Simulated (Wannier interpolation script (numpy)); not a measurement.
# Spin Hall conductivity of IrPt

IrPt, trigonal, space group R3̄m (No. 166), a = 2.785 Å and c = 13.499 Å. Bands with spin–orbit coupling from PBE in Quantum ESPRESSO were turned into Wannier functions on 6 × 6 × 6 k-points and interpolated to 54 × 54 × 54 for the sum, with Fermi occupations at 300 K. The component σ^z_xy gives the flow along x of spin along z when the field points along y; the unit is (ħ/e) S/cm, and numbers given in ħ/2e are twice as large. Here x lies along a and z along c.

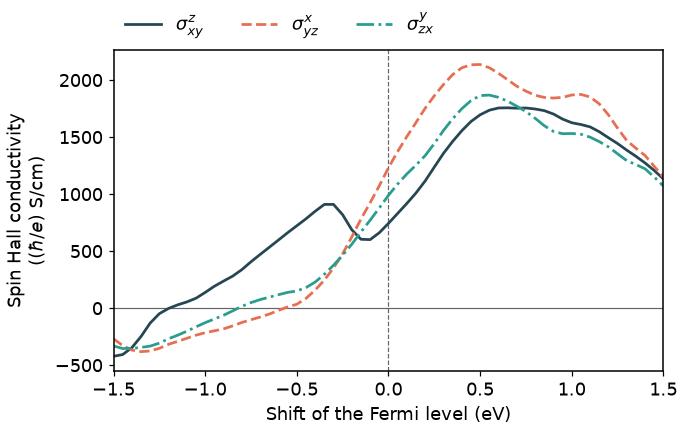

The component σ^z_xy of the neutral crystal, at zero shift, is 743 (ħ/e) S/cm. It is sensitive to the filling: within 0.1 eV to either side it ranges from 600 to 917 (ħ/e) S/cm. σ^z_xy changes sign at about −1.20 eV. σ^z_xy lies farthest from zero at +0.65 eV, with 1760 (ħ/e) S/cm. The unnamed code, with its own potentials, gives 741 (ħ/e) S/cm for the same cell (σ^z_xy). The other components shown are σ^x_yz = 1230 and σ^y_zx = 989 (ħ/e) S/cm at the Fermi level, so the response depends on how spin and current lie to the crystal axes. The shift moves the filling alone; the bands stay those of the pure crystal. This is the intrinsic part alone; skew scattering and side jump are left out. The structure is taken as given: this run doesn't tell whether it is the form that the compound takes at room conditions.

Values given without a source come from calculations.

Wall times in the study that this comes from, which may hold more runs than are used here (PBE, spin-orbit, IrPt, 2 atoms, cutoff 966 eV), on shared hosts:

| program | run | k-mesh | hardware | wall time |
| --- | --- | --- | --- | --- |
| Quantum ESPRESSO's pw.x | SCF | 9×9×9 | 2 MPI ranks of Arm Neoverse N1 | 16 min |
| Quantum ESPRESSO's pw.x | states at fixed density | 6×6×6 | 2 MPI ranks of Arm Neoverse N1 | 64 min |
| Wannier interpolation script | sums over meshes up to 54×54×54 | 6×6×6 | 2 threads of Arm Neoverse N1 | 1.9 min |

Each time is that of one step. Some steps read the files of earlier runs, which need not all be listed here.
